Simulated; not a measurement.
**C₂H (doublet): inputs that go wrong at distance C1–C2 = 1.617 Å**

2 inputs are run for C₂H (doublet) as typed; the log has to tell whether the result can be used and what must change.

The runs use an electronic-structure code, Gaussian basis; the settings change from run to run.

31 further runs of the same task are left out: 5 for a known fault of the program, 22 that didn't finish, 4 set aside as unsound or not needed. Runs told in other sessions of the task aren't counted.

## 1. What is computed

The geometry derives from a PBE0/def2-TZVP stationary point (not a proven minimum). One bond is set to the value named and the two fragments are kept rigid.

3 atoms, charge 0, spin multiplicity 2.

Atoms are counted from 1 here; the program's logs count them from 0.

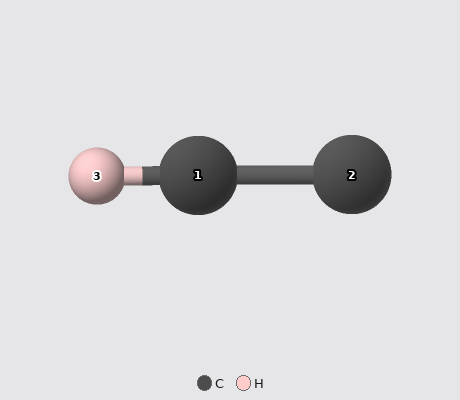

The structure; carbon dark grey, hydrogen pink; atoms are numbered from 1 in the order of the file.

## 2. Input 1

Contents of in.yaml:

```yaml
crystal:
  periodic: [false, false, false]
  atoms:
    - {symbol: C, position_ang: [0.000000, 0.000000, 0.183661]}
    - {symbol: C, position_ang: [0.000000, 0.000000, -1.433339]}
    - {symbol: H, position_ang: [0.000000, 0.000000, 1.249678]}
basis:
  gaussian: {orbitals: STO-3G}
magnetization: {spin_polarized: false, initial_magnetization: 1}
correlation: {method: fic_nevpt4_sd, electrons: valence, active_space: {window: {electrons: 1, orbitals: 3}, states: [{multiplicity: 2, weights: [1, 0.5, 1, 1]}]}}
scf: {lower_state_search: light}
```

Launch:

```
dft run in.yaml --threads 1 --pin off --events-out ev --progress --plain --max-ram 2393MiB
```

Standard output:

```text
Functional definition: HF
  name "HF"
  cite "Fock, Z. Phys. 61, 126 (1930) doi:10.1007/BF01340294"
  parent pbe
  exchange = exact_x
  correlation = 0
167 factors; integrals over basis functions are off by at most 3.5e-8 eV
mean field evaluation 1: about -2041.0393 eV, gradient 8.2e0 eV
mean field evaluation 2: about -2041.0441 eV, gradient 8.1e0 eV
mean field evaluation 4: about -2041.4281 eV, gradient 1.9e0 eV
mean field evaluation 8: about -2041.5309 eV, gradient 1.3e0 eV
mean field evaluation 16: about -2023.0467 eV, gradient 3.3e1 eV
mean field evaluation 32: about -2037.8729 eV, gradient 9.4e0 eV
mean field evaluation 64: about -2031.0542 eV, gradient 2.7e-6 eV
mean field evaluation 96: about -2041.6009 eV, gradient 9.1e-3 eV
mean field evaluation 128: about -2041.5971 eV, gradient 5.9e-7 eV
mean field -2041.66004451 eV, -75.0296227488 hartree, gradient 8.0e-6 eV, S^2 0.750000; 9 other end points of the search recorded, 0 dependent functions left out
reference -2041.66004451 eV, -75.0296227488 hartree; 7, 6 occupied and 4, 5 virtual orbitals, 167 factors
Error: 4 states are sought, and the space of determinants holds 3 states of this symmetry and spin
```

It took 0.15 s on 1 thread of Arm Neoverse V1, shared host.

**Diagnosis.** The run stopped with an error. It says: «4 states are sought, and the space of determinants holds 3 states of this symmetry and spin». Cure: ask for fewer states or enlarge the space.

## 3. Input 2

Contents of in.yaml:

```yaml
crystal:
  periodic: [false, false, false]
  atoms:
    - {symbol: C, position_ang: [0.000000, 0.000000, 0.183661]}
    - {symbol: C, position_ang: [0.000000, 0.000000, -1.433339]}
    - {symbol: H, position_ang: [0.000000, 0.000000, 1.249678]}
basis:
  gaussian: {orbitals: def2-mTZVP}
magnetization: {spin_polarized: false, initial_magnetization: 1}
correlation: {active_space: {ras: {orbitals: [4, 1, 34], electrons: 10, max_holes: 2, max_particles: 2}, fixed_orbitals: true}}
scf: {lower_state_search: full}
```

Same command.

Standard output:

```text
Functional definition: HF
  name "HF"
  cite "Fock, Z. Phys. 61, 126 (1930) doi:10.1007/BF01340294"
  parent pbe
  exchange = exact_x
  correlation = 0
385 factors; integrals over basis functions are off by at most 1.2e-3 eV
mean field evaluation 1: about -2068.6552 eV, gradient 1.1e1 eV
mean field evaluation 2: about -2068.6619 eV, gradient 1.1e1 eV
mean field evaluation 4: about -2069.2649 eV, gradient 4.9e0 eV
mean field evaluation 8: about -2069.3662 eV, gradient 4.9e-1 eV
mean field evaluation 16: about -2069.3915 eV, gradient 5.0e-3 eV
mean field evaluation 32: about -2069.3914 eV, gradient 5.5e-2 eV
mean field evaluation 64: about -2069.3858 eV, gradient 3.5e-1 eV
mean field evaluation 96: about -2069.3303 eV, gradient 1.9e0 eV
mean field evaluation 128: about -2069.2857 eV, gradient 3.6e-1 eV
mean field evaluation 160: about -2069.3904 eV, gradient 3.2e-1 eV
mean field evaluation 192: about -2069.3363 eV, gradient 4.9e-1 eV
mean field -2069.39147872 eV, -76.0487341590 hartree, gradient 3.2e-6 eV, S^2 0.750000; 11 other end points of the search recorded, 0 dependent functions left out
reference -2069.39147872 eV, -76.0487341590 hartree; 7, 6 occupied and 34, 35 virtual orbitals, 385 factors
Error: 10 electrons in 39 orbitals form no window around the highest filled level of the reference
```

It took 0.63 s on 1 thread of Arm Neoverse V1, shared host.

Diagnosis: The run stopped with an error. The electron count of the restricted space is wrong. Fix: count the correlated electrons again.

## 4. How the runs ended

| input | level | ended | cause | time |
| --- | --- | --- | --- | --- |
| 1 | NEVPT4(SD)(1,3)/STO-3G | stopped by an error | 4 states are sought, and the space of determinants holds 3 states of this symmetry and spin | 0.15 s |
| 2 | CISD/def2-mTZVP | stopped by an error | the electron count of the restricted space is wrong | 0.63 s |

2 stopped by an error.
